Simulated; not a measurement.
# V_Sr-H2 (0) in a 54-atom cell of SrO (Fm-3m)

Wanted: the geometry of V_Sr-H2 at charge 0 in SrO (Fm-3m), and the states that it brings. We take a cell of 54 host atoms with 1 Sr taken out and 2 H put in.

Calculated with an electronic-structure code; plane-wave PAW DFT, r2SCAN; relaxation and single points of a defect supercell.

## (1) The structure

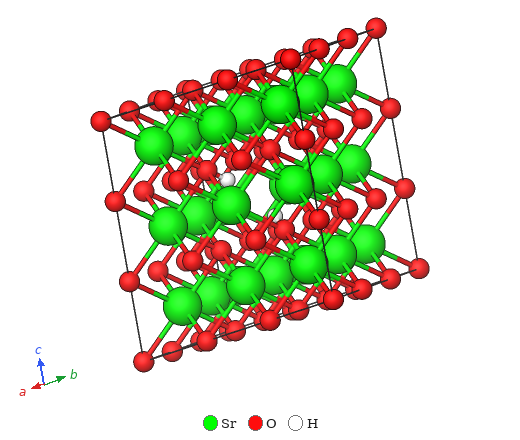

Start, viewed slightly off an axis; strontium green, oxygen red, hydrogen white. Bonds to atoms that aren't drawn are left out. Some periodic images of atoms are drawn too.

The cell holds 55 atoms: 26 Sr, 27 O and 2 H. Cell: a = 10.947 Å, b = 10.947 Å, c = 10.947 Å, α = 60.0°, β = 60.0°, γ = 60.0°. It derives from SrO (space group Fm-3m). Nearest the centre at fractional (0.500, 0.500, 0.500): H55 at 1.58 Å, H54 at 1.58 Å, O29 at 2.58 Å, O47 at 2.58 Å, O35 at 2.58 Å, O33 at 2.58 Å, O51 at 2.58 Å, O45 at 2.58 Å.

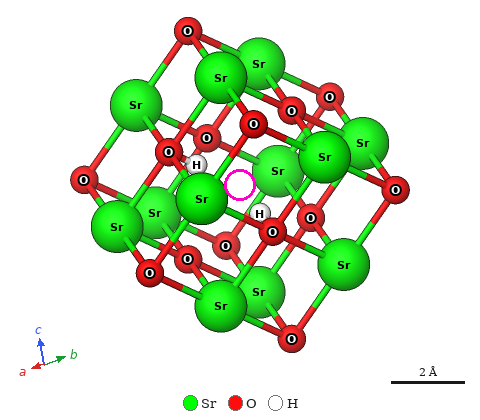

The atoms within 5 Å of the centre. A ring marks the centre wherever it is empty.

Known beforehand: the electronic dielectric constant, 3.86, and the static one, 21.43, computed on the host (DFPT, PBEsol, on the r2SCAN cell), and a cell off the functional's own equilibrium shifts the ionic part.

The cell's shortest repeat is 10.9 Å.

## (2) Relaxation, r2SCAN

Random displacements of about 0.05 Å break the site symmetry at the start, so that the relaxation can reach a distorted minimum if there is one. Forces are taken at one point at (¼, ¼, ¼).

The input, q0.relax/input.yaml:

```yaml
crystal:
  lattice:
    - [0.0, 7.74040792, 7.74040792]
    - [7.74040792, 0.0, 7.74040792]
    - [7.74040792, 7.74040792, 0.0]
  atoms:
    - { symbol: Sr, position: [0.16666667, 0.16666667, 0.16666667] }
    - { symbol: O, position: [0.0, 0.0, 0.0] }
    - { symbol: Sr, position: [0.16666667, 0.16666667, 0.5] }
    - { symbol: O, position: [0.0, 0.0, 0.33333333] }
    - { symbol: Sr, position: [0.16666667, 0.16666667, 0.83333333] }
    - { symbol: O, position: [0.0, 0.0, 0.66666667] }
    - { symbol: Sr, position: [0.16666667, 0.5, 0.16666667] }
    - { symbol: O, position: [0.0, 0.33333333, 0.0] }
    - { symbol: Sr, position: [0.16666667, 0.5, 0.5] }
    - { symbol: O, position: [0.0, 0.33333333, 0.33333333] }
    - { symbol: Sr, position: [0.16666667, 0.5, 0.83333333] }
    - { symbol: O, position: [0.0, 0.33333333, 0.66666667] }
    - { symbol: Sr, position: [0.16666667, 0.83333333, 0.16666667] }
    - { symbol: O, position: [0.0, 0.66666667, 0.0] }
    - { symbol: Sr, position: [0.16666667, 0.83333333, 0.5] }
    - { symbol: O, position: [0.0, 0.66666667, 0.33333333] }
    - { symbol: Sr, position: [0.16666667, 0.83333333, 0.83333333] }
    - { symbol: O, position: [0.0, 0.66666667, 0.66666667] }
    - { symbol: Sr, position: [0.5, 0.16666667, 0.16666667] }
    - { symbol: O, position: [0.33333333, 0.0, 0.0] }
    - { symbol: Sr, position: [0.5, 0.16666667, 0.5] }
    - { symbol: O, position: [0.33333333, 0.0, 0.33333333] }
    - { symbol: Sr, position: [0.5, 0.16666667, 0.83333333] }
    - { symbol: O, position: [0.33333333, 0.0, 0.66666667] }
    - { symbol: Sr, position: [0.5, 0.5, 0.16666667] }
    - { symbol: O, position: [0.33333333, 0.33333333, 0.0] }
    - { symbol: O, position: [0.33333333, 0.33333333, 0.33333333] }
    - { symbol: Sr, position: [0.5, 0.5, 0.83333333] }
    - { symbol: O, position: [0.33333333, 0.33333333, 0.66666667] }
    - { symbol: Sr, position: [0.5, 0.83333333, 0.16666667] }
    - { symbol: O, position: [0.33333333, 0.66666667, 0.0] }
    - { symbol: Sr, position: [0.5, 0.83333333, 0.5] }
    - { symbol: O, position: [0.33333333, 0.66666667, 0.33333333] }
    - { symbol: Sr, position: [0.5, 0.83333333, 0.83333333] }
    - { symbol: O, position: [0.33333333, 0.66666667, 0.66666667] }
    - { symbol: Sr, position: [0.83333333, 0.16666667, 0.16666667] }
    - { symbol: O, position: [0.66666667, 0.0, 0.0] }
    - { symbol: Sr, position: [0.83333333, 0.16666667, 0.5] }
    - { symbol: O, position: [0.66666667, 0.0, 0.33333333] }
    - { symbol: Sr, position: [0.83333333, 0.16666667, 0.83333333] }
    - { symbol: O, position: [0.66666667, 0.0, 0.66666667] }
    - { symbol: Sr, position: [0.83333333, 0.5, 0.16666667] }
    - { symbol: O, position: [0.66666667, 0.33333333, 0.0] }
    - { symbol: Sr, position: [0.83333333, 0.5, 0.5] }
    - { symbol: O, position: [0.66666667, 0.33333333, 0.33333333] }
    - { symbol: Sr, position: [0.83333333, 0.5, 0.83333333] }
    - { symbol: O, position: [0.66666667, 0.33333333, 0.66666667] }
    - { symbol: Sr, position: [0.83333333, 0.83333333, 0.16666667] }
    - { symbol: O, position: [0.66666667, 0.66666667, 0.0] }
    - { symbol: Sr, position: [0.83333333, 0.83333333, 0.5] }
    - { symbol: O, position: [0.66666667, 0.66666667, 0.33333333] }
    - { symbol: Sr, position: [0.83333333, 0.83333333, 0.83333333] }
    - { symbol: O, position: [0.66666667, 0.66666667, 0.66666667] }
    - { symbol: H, position: [0.602162, 0.397838, 0.602162] }
    - { symbol: H, position: [0.602162, 0.602162, 0.397838] }
  host:
    repeats: [3, 3, 3]
    atoms:
      - { symbol: Sr, position: [0.5, 0.5, 0.5] }
      - { symbol: O, position: [0.0, 0.0, 0.0] }
basis:
  ecutwfc: 500
  xc_grid: 2
hamiltonian:
  xc: r2scan
  pseudopotentials: { kind: paw, paw: { folder: soft_1 } }
kpoints:
  mp_grid: { grid: [1, 1, 1], shift: [0.25, 0.25, 0.25] }
scf:
  occupations: { method: fixed }
  max_iter: 80
output:
  forces: true
  charged_corrections:
    epsilon: 3.86
    static_epsilon: 21.43
    defect_position: [0.5, 0.5, 0.5]
relax:
  f_tol: 0.02
  max_steps: 80
  random_displacement: { amplitude: 0.05, seed: 9726 }
checkpoint:
  write: "../q0.relax.run"
  compress: false
  write_wavefunctions: true
  write_every: 100000
```

The run is started by

```bash
dft run input.yaml --threads 4 --pin off --max-ram 15073MiB --backend cpu --events-out ev --progress --plain --runs-dir out
```

Numbers of over 12 decimals in the logs are rounded to 6 here.

The program printed:

```text
[... repeated set-up lines and file paths are left out, and long positions are rounded to six places ...]
Engine: dft, aarch64-unknown-linux-gnu
Pseudopotentials: kind: paw
Pseudopotential: Sr, paw, valence charge 10, recommended cutoff 500 eV (meta_gga), soft_1/Sr.paw
Pseudopotential: O, paw, valence charge 6, recommended cutoff 500 eV (meta_gga), soft_1/O.paw
Pseudopotential: H, paw, valence charge 1, recommended cutoff 500 eV (meta_gga), soft_1/H.paw
Functional definition: r2SCAN
  parameter k0 = 0.174
  parameter k1 = 0.065
  parameter a1 = 4.9479
  exchange = r2scan_x(k0 = k0, k1 = k1, a1 = a1)
  correlation = r2scan_c
Crystal: 55 atoms, lattice volume = 927.516 Å³
Basis set: ecut = 500 eV, 23505 PW (Γ), exchange–correlation on 160×160×160 points (8 copies of the dense FFT grid, shifted against one another)
Bands: 267, of which v1, the nominal top of the filled ones, is band 212 counted from 1 (211 counted from 0)
Symmetry: 1 space group operations
k-points: 1
Non-local potential: Sr, projectors of the file, l = 0: 3, l = 1: 2, l = 2: 2
Non-local potential: O, projectors of the file, l = 0: 2, l = 1: 2, l = 2: 1
Non-local potential: H, projectors of the file, l = 0: 2, l = 1: 1
PAW form: soft (Blöchl's): semilocal exchange-correlation on the pseudo side does not see the compensation charge
PAW frozen core: Sr, regenerated for the run's functional (the file was generated under x = pbe(κ = 0.804, μ = 0.219515), c = pbe(β = 0.066725))
PAW frozen core: O, regenerated for the run's functional (the file was generated under x = pbe(κ = 0.804, μ = 0.219515), c = pbe(β = 0.066725))
PAW one-centre angular grid: Sr, 302 points (default); XC on 160 Gauss nodes
PAW one-centre angular grid: O, 302 points (default); XC on 160 Gauss nodes
PAW one-centre angular grid: H, 302 points (default); XC on 160 Gauss nodes
Initial density: superposition of atomic densities (chi_scale 0.1, normalization cell, long waves kept (reshape's long-wave potential 0.28 eV rms))
Initial wavefunctions: pseudopotential atomic-orbital guess
Functional: x = r2scan, c = r2scan; τ floored in thin density (d = 2e-4 eV/Å³)
SCF iter   1: F=—  HF=-107906.508319 eV  |F-HF|=—  |Δ(HF+E_count)|=         —  Δρ=7.33e-2  dr2=5.04e1  dr2_τ=1.95e0  ethr=3.10e-3  ⟨swp⟩=17.0  Hψ=1944  notcnv=0  defer=55
preconditioner: auto → Resta (q_TF=auto, 2.395 Å⁻¹)  ε∞=3.1  [insulator: Δε(μ)=1.722 eV  Ē_g=16.175 eV  n_scr=180 (ndim 8)  ℏωp=23.5 eV  f_vac=0.000  ε∞_Penn≈3.1]
SCF iter   2: F=—  HF=-107902.902368 eV  |F-HF|=—  |Δ(HF+E_count)|=    3.61e0  Δρ=3.17e-2  dr2=1.32e1  dr2_τ=1.40e0  ethr=3.10e-3  ⟨swp⟩=4.0  Hψ=559  notcnv=0  defer=53
SCF iter   3: F=—  HF=-107901.979452 eV  |F-HF|=—  |Δ(HF+E_count)|=   9.23e-1  Δρ=1.71e-2  dr2=3.34e0  dr2_τ=2.09e-1  ethr=3.10e-3  ⟨swp⟩=4.0  Hψ=377  notcnv=0  defer=53
SCF iter   4: F=—  HF=-107902.496005 eV  |F-HF|=—  |Δ(HF+E_count)|=   5.17e-1  Δρ=9.90e-3  dr2=1.06e0  dr2_τ=5.94e-2  ethr=7.87e-4  ⟨swp⟩=5.0  Hψ=482  notcnv=0  defer=53
SCF iter   5: F=—  HF=-107902.420816 eV  |F-HF|=—  |Δ(HF+E_count)|=   7.52e-2  Δρ=3.09e-3  dr2=1.20e-1  dr2_τ=1.17e-2  ethr=2.50e-4  ⟨swp⟩=6.0  Hψ=395  notcnv=0  defer=55
SCF iter   6: F=—  HF=-107902.415045 eV  |F-HF|=—  |Δ(HF+E_count)|=   5.77e-3  Δρ=7.84e-4  dr2=7.29e-3  dr2_τ=3.58e-4  ethr=2.82e-5  ⟨swp⟩=5.0  Hψ=479  notcnv=0  defer=55
SCF iter   7: F=—  HF=-107902.418445 eV  |F-HF|=—  |Δ(HF+E_count)|=   3.40e-3  Δρ=4.05e-4  dr2=1.21e-3  dr2_τ=1.56e-4  ethr=1.72e-6  ⟨swp⟩=3.0  Hψ=536  notcnv=0  defer=53
SCF iter   8: F=—  HF=-107902.418429 eV  |F-HF|=—  |Δ(HF+E_count)|=   1.56e-5  Δρ=1.31e-4  dr2=1.58e-4  dr2_τ=1.29e-5  ethr=2.86e-7  ⟨swp⟩=3.0  Hψ=483  notcnv=0  defer=53
SCF iter   9: F=—  HF=-107902.418421 eV  |F-HF|=—  |Δ(HF+E_count)|=   8.33e-6  Δρ=5.27e-5  dr2=2.36e-5  dr2_τ=2.42e-6  ethr=3.73e-8  ⟨swp⟩=3.0  Hψ=483  notcnv=0  defer=53
SCF iter  10: F=-107902.418418 eV  HF=-107902.418420 eV  |F-HF|=1.53e-6  |Δ(HF+E_count)|=   7.53e-7  Δρ=2.33e-5  dr2=4.19e-6  dr2_τ=4.72e-7  ethr=2.36e-9  ⟨swp⟩=6.0  Hψ=970  notcnv=0
SCF 1 converged in 10 iterations: F = -107902.418418 eV  dr2 = 4.19e-6
  greatest PAW one-centre occupation: 0.989 electrons in one spin orbital (limit 2), on the Sr atom at site 27 (counted from 0), in its partial waves of l = 0
relax step   1: F+E_penalty+E_count = -107902.41841840 eV  Δ(F+E_penalty+E_count) = +0.000e0 eV  max|allowed force component| = 1.444e0 eV/Å  Δτ_max = 0.0000 Å  (10 SCF iters, dr2 threshold 1.00e-5 eV, accepted)
[... the SCF cycles and remarks between the steps are left out from here to the last step ...]
relax step   2: F+E_penalty+E_count = -107903.85102335 eV  Δ(F+E_penalty+E_count) = -1.433e0 eV  max|allowed force component| = 7.917e-1 eV/Å  Δτ_max = 0.1949 Å  (7 SCF iters, dr2 threshold 1.00e-4 eV, accepted)
relax step   3: F+E_penalty+E_count = -107904.13838784 eV  Δ(F+E_penalty+E_count) = -2.874e-1 eV  max|allowed force component| = 4.942e-1 eV/Å  Δτ_max = 0.0872 Å  (6 SCF iters, dr2 threshold 3.92e-5 eV, accepted)
relax step   4: F+E_penalty+E_count = -107904.17552294 eV  Δ(F+E_penalty+E_count) = -3.714e-2 eV  max|allowed force component| = 4.054e-1 eV/Å  Δτ_max = 0.0441 Å  (4 SCF iters, dr2 threshold 7.34e-5 eV, accepted)
relax step   5: F+E_penalty+E_count = -107904.22834328 eV  Δ(F+E_penalty+E_count) = -5.282e-2 eV  max|allowed force component| = 3.007e-2 eV/Å  Δτ_max = 0.0531 Å  (6 SCF iters, dr2 threshold 6.40e-5 eV, accepted)
relax step   6: F+E_penalty+E_count = -107904.22834524 eV  Δ(F+E_penalty+E_count) = -1.964e-6 eV  max|allowed force component| = 3.004e-2 eV/Å  Δτ_max = 0.0000 Å  (4 SCF iters, accepted)
SCF iter   1: F=—  HF=-107904.225757 eV  |F-HF|=—  |Δ(HF+E_count)|=         —  Δρ=4.17e-4  dr2=9.32e-4  dr2_τ=1.31e-2  ethr=2.15e-6  ⟨swp⟩=6.0  Hψ=630  notcnv=0  defer=53
SCF iter   2: F=—  HF=-107904.227700 eV  |F-HF|=—  |Δ(HF+E_count)|=   1.94e-3  Δρ=2.04e-4  dr2=2.25e-4  dr2_τ=2.43e-5  ethr=2.20e-7  ⟨swp⟩=3.0  Hψ=498  notcnv=0  defer=53
SCF iter   3: F=—  HF=-107904.227647 eV  |F-HF|=—  |Δ(HF+E_count)|=   5.27e-5  Δρ=8.85e-5  dr2=5.71e-5  dr2_τ=8.16e-6  ethr=5.30e-8  ⟨swp⟩=3.0  Hψ=406  notcnv=0  defer=52
SCF iter   4: F=—  HF=-107904.229404 eV  |F-HF|=—  |Δ(HF+E_count)|=   1.76e-3  Δρ=2.24e-5  dr2=3.78e-6  dr2_τ=5.24e-7  ethr=1.35e-8  ⟨swp⟩=2.0  Hψ=402  notcnv=0  defer=51
SCF iter   5: F=—  HF=-107904.229406 eV  |F-HF|=—  |Δ(HF+E_count)|=   2.35e-6  Δρ=7.00e-6  dr2=4.11e-7  dr2_τ=4.60e-8  ethr=8.93e-10  ⟨swp⟩=2.0  Hψ=405  notcnv=0  defer=51
SCF iter   6: F=-107904.229407 eV  HF=-107904.229407 eV  |F-HF|=1.72e-8  |Δ(HF+E_count)|=   1.96e-7  Δρ=2.73e-6  dr2=5.39e-8  dr2_τ=5.94e-9  ethr=2.36e-11  ⟨swp⟩=6.0  Hψ=994  notcnv=0
SCF 7 converged in 6 iterations: F = -107904.229407 eV  dr2 = 5.39e-8
relax step   7: F+E_penalty+E_count = -107904.22940664 eV  Δ(F+E_penalty+E_count) = -1.061e-3 eV  max|allowed force component| = 1.003e-2 eV/Å  Δτ_max = 0.0065 Å  (6 SCF iters, accepted)
NSCF: frozen V_eff on 1 k-points
the band table was solved once a step of the walk had ended and its energy, with any forces and stress, was formed, with the checks that follow a solve (1448 applications of the Hamiltonian). They found nothing against the state; [...]
iter 1 solved again at ethr=1.27e-11 eV; its pass at ethr=3.10e-3 eV (dr2=5.38e-8 eV) is discarded
SCF iter   1: F=—  HF=-107904.229407 eV  |F-HF|=—  |Δ(HF+E_count)|=         —  Δρ=2.72e-6  dr2=5.37e-8  dr2_τ=5.92e-9  ethr=1.27e-11  ⟨swp⟩=1.0  Hψ=745  notcnv=0
SCF iter   2: F=-107904.229407 eV  HF=-107904.229407 eV  |F-HF|=3.19e-9  |Δ(HF+E_count)|=   1.18e-9  Δρ=1.16e-6  dr2=1.08e-8  dr2_τ=1.57e-9  ethr=1.27e-11  ⟨swp⟩=5.0  Hψ=756  notcnv=0
SCF 8 converged in 2 iterations: F = -107904.229407 eV  dr2 = 1.08e-8
NSCF: frozen V_eff on 1 k-points
the band table was solved once a step of the walk had ended and its energy, with any forces and stress, was formed, with the checks that follow a solve (954 applications of the Hamiltonian). They found nothing against the state; [...]
SCF converged after 2 iterations
Free energy (F): -107904.229407 eV
Harris-Foulkes:  -107904.229407 eV  (|F-HF|=3.19e-9)
Internal energy: -107904.229407 eV  (E = F + TS)
E sigma→0 (E₀):  -107904.229407 eV
Fermi energy:    7.265039 eV
--- Per-component energies (eV) ---
  E_band       = -2010.464017
  E_kinetic    = 10745.103953
  E_local      = -24342.415968  (includes V_loc(G=0)·N_el)
  E_nonlocal   = 7444.654255
  E_hartree    = 6679.575567
  E_xc         = -6278.836252
  E_vxc        = -7299.987423  (∫ρ·V_xc dr)
  E_paw        = -74950.793315  (= ΣΔE_a)
  E_vpaw       = -2337.359842  (= ΣTr[D̂ρ^β])
  E_aug_tail   = 0.007178  (compensation charges beyond the density's cutoff)
  E_vtau       = 420.383517  (kinetic-family band-sum trace: ∫τ·v_τ [+ j·A + Jᵃ·Aᵃ] dr)
  E_ewald      = -27196.865473
  E_core_change = -4.659352  (= ΣΔE_core)
  E_smearing   = -0.000000  (= −TS)
  E_closure    = 0.000000  (closes the sum)
  Σ components = -107904.229407   (vs F -107904.229407, Δ=0.00e0)
--- Forces (eV/Å), atoms counted from 1 ---
  atom   1  Sr     0.00083625    -0.00051572     0.00035205
  atom   2  O     -0.00185462     0.00076439     0.00067104
  [... 6 atoms left out ...]
  atom   9  Sr     0.00009191    -0.00062126    -0.00008121
  [... 5 atoms left out ...]
  atom  15  Sr     0.00160476     0.00022278     0.00049511
  [... 13 atoms left out ...]
  atom  29  O     -0.00187539    -0.00001974    -0.00137241
  [... 3 atoms left out ...]
  atom  33  O     -0.00124918    -0.00129186     0.00018951
  [... 1 atom left out ...]
  atom  35  O     -0.00117092     0.00128074     0.00148293
  [... 9 atoms left out ...]
  atom  45  O      0.00088382    -0.00065402    -0.00041349
  [... 1 atom left out ...]
  atom  47  O     -0.00001952    -0.00799112    -0.00071541
  [... 3 atoms left out ...]
  atom  51  O      0.00038582    -0.00120521    -0.00797837
  [... 2 atoms left out ...]
  atom  54  H     -0.00061045     0.00927502    -0.00215677
  atom  55  H      0.00061081    -0.00246093     0.00983101
  max |Σ_I F_I| component: 9.80e-3 eV/Å
--- Band table (eV) ---
  k-point 0: bands = ["-26.3576", "-26.3005", "-26.2764", "-26.2174", [... 259 left out ...] "15.2485", "15.3110", "15.3139", "15.5788"]
--- Relaxed structure (7 steps of the walk, 7 accepted, 0 SCFs on fresh bases) ---
  F+E_penalty+E_count = -107904.22940664 eV   max|allowed force component| = 1.003e-2 eV/Å
  atoms:
    - { symbol: Sr, position: [0.167197, 0.166310, 0.166210] }
    - { symbol: O, position: [-0.008604, -0.000293, -0.000400] }
    [... 6 atoms left out ...]
    - { symbol: Sr, position: [0.180819, 0.499725, 0.499622] }
    [... 5 atoms left out ...]
    - { symbol: Sr, position: [0.178280, 0.824260, 0.498857] }
    [... 13 atoms left out ...]
    - { symbol: O, position: [0.323469, 0.318135, 0.681161] }
    [... 3 atoms left out ...]
    - { symbol: O, position: [0.323478, 0.681258, 0.318008] }
    [... 1 atom left out ...]
    - { symbol: O, position: [0.326506, 0.677898, 0.677789] }
    [... 9 atoms left out ...]
    - { symbol: O, position: [0.682833, 0.321539, 0.321419] }
    [... 1 atom left out ...]
    - { symbol: O, position: [0.665392, 0.336067, 0.663288] }
    [... 3 atoms left out ...]
    - { symbol: O, position: [0.665421, 0.663339, 0.335951] }
    [... 2 atoms left out ...]
    - { symbol: H, position: [0.597415, 0.392837, 0.606509] }
    - { symbol: H, position: [0.597531, 0.606471, 0.392651] }
```

It took 2.6 min on 4 threads of Arm Neoverse V1, shared host; peak memory 2.2 GiB.

Step by step:

```csv
step,energy less that of the first step (eV),largest force component (eV/Å)
1,0.0000,1.4435
2,-1.4326,0.7917
3,-1.7200,0.4942
4,-1.7571,0.4054
5,-1.8099,0.0301
6,-1.8099,0.0300
7,-1.8110,0.0100
```

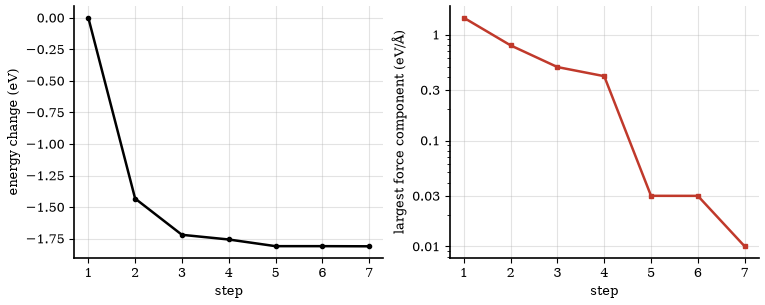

Energy and largest force along the relaxation.

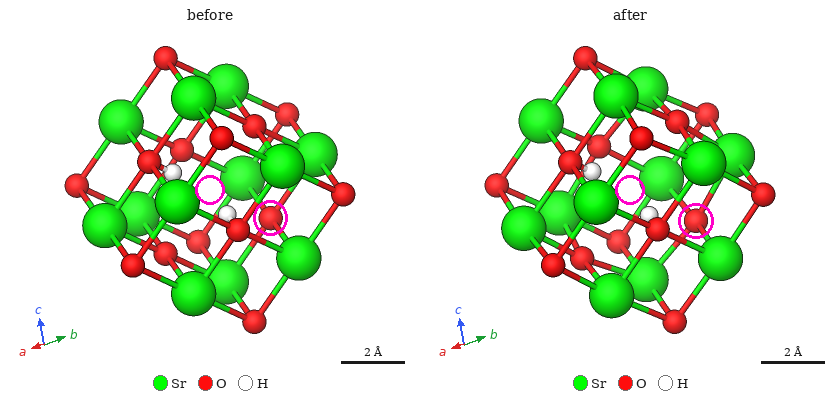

Before and after: the atoms that start within 5 Å of the centre. O33, which moves most, is ringed if it is among them. A ring with no atom in it marks the empty centre.

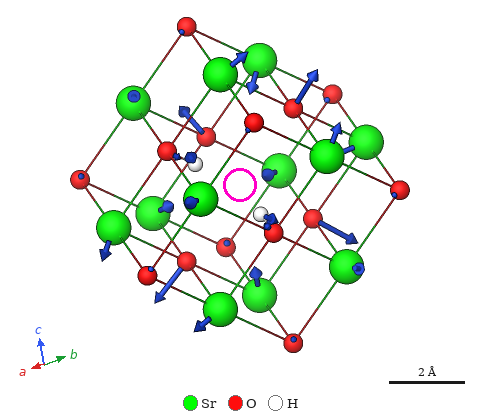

Displacements in the relaxation from the typed sites near the centre, exaggerated, the mean shift taken out; the longest in the cell stands for 0.20 Å. A ring marks the centre wherever it is empty.

The atoms that moved most (Å, from the sites as typed, ahead of the random displacement, the mean shift of all atoms taken out):

| atom | dx | dy | dz | length |
| --- | --- | --- | --- | --- |
| O33 | 0.000 | -0.195 | 0.036 | 0.198 |
| O29 | 0.000 | 0.036 | -0.195 | 0.198 |
| O35 | 0.178 | 0.034 | 0.033 | 0.184 |
| O45 | -0.178 | 0.033 | 0.033 | 0.184 |
| Sr9 | 0.000 | 0.107 | 0.107 | 0.151 |
| Sr44 | 0.000 | 0.093 | 0.093 | 0.132 |
| Sr25 | 0.074 | 0.082 | 0.019 | 0.112 |
| Sr21 | 0.074 | 0.019 | 0.081 | 0.112 |

The largest force component ends at 0.0100 eV/Å, within the tolerance of 0.02 eV/Å. The energy fell by 1.81 eV, counted from the randomly displaced start.

Neighbours of the ideal centre at the end:

```
atom  distance (Å)
 H54         1.580
 H55         1.581
 O47         2.544
 O51         2.545
 O35         2.754
 O45         2.764
 O29         2.774
 O33         2.775
```

Neighbours of the added atoms: H54: O47 0.97, H55 2.34, Sr23 2.75 Å; H55: O51 0.97, H54 2.34, Sr30 2.75 Å.

(Continued in part 2 of 2.)

[Logs are printed without paths, hosts, clocks, repeated set-up lines and the standing remarks that a program may print on its own settings, such as how far it seeks lower states.]

[Hosts, paths, dates, database ids (printed as entryN), source tags and the programs' standing remarks are cut or masked in the printed files.]

[A defect's name tells the site on which it was built; relaxed atoms can leave that site.]

[For some hosts the program warned that the k-mesh of the response run may be too coarse for force constants and the static dielectric constant; such warnings are not shown here.]
